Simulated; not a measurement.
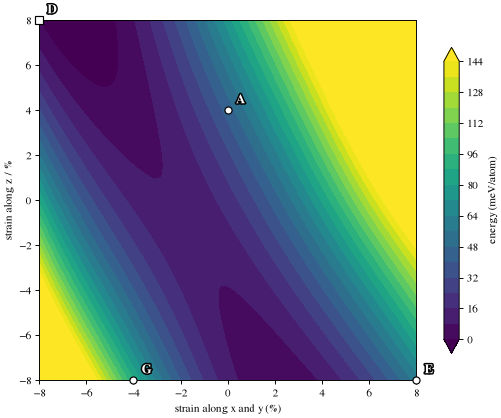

BiF3 (Fm-3m, No. 225; 4 atoms in the cell). The cell is strained homogeneously, by one strain along x and y and another along z, with fractional coordinates fixed (x, y and z along the cube axes). The first coordinate is: strain along x and y; the second: strain along z. The grid has 5 × 5 points. Points are written as (first, second). Energies: meV/atom, counted from the lowest grid point. The reference cell is the one listed in the database, not relaxed at this level. Computed with an electronic-structure code, DFT PBEsol, scalar-relativistic, plane waves, PAW. Settings: cutoff 420 eV, k-mesh 8×8×8, gaussian smearing 0.05 eV, no spin polarisation.

Drawn: filled contours, one colour for all values above the top of the scale, lettered points. Between grid points the surface is interpolated.

Rank the lettered points by energy, lowest first.

D (0 meV/atom), A (43 meV/atom), E (60 meV/atom), G (88 meV/atom).
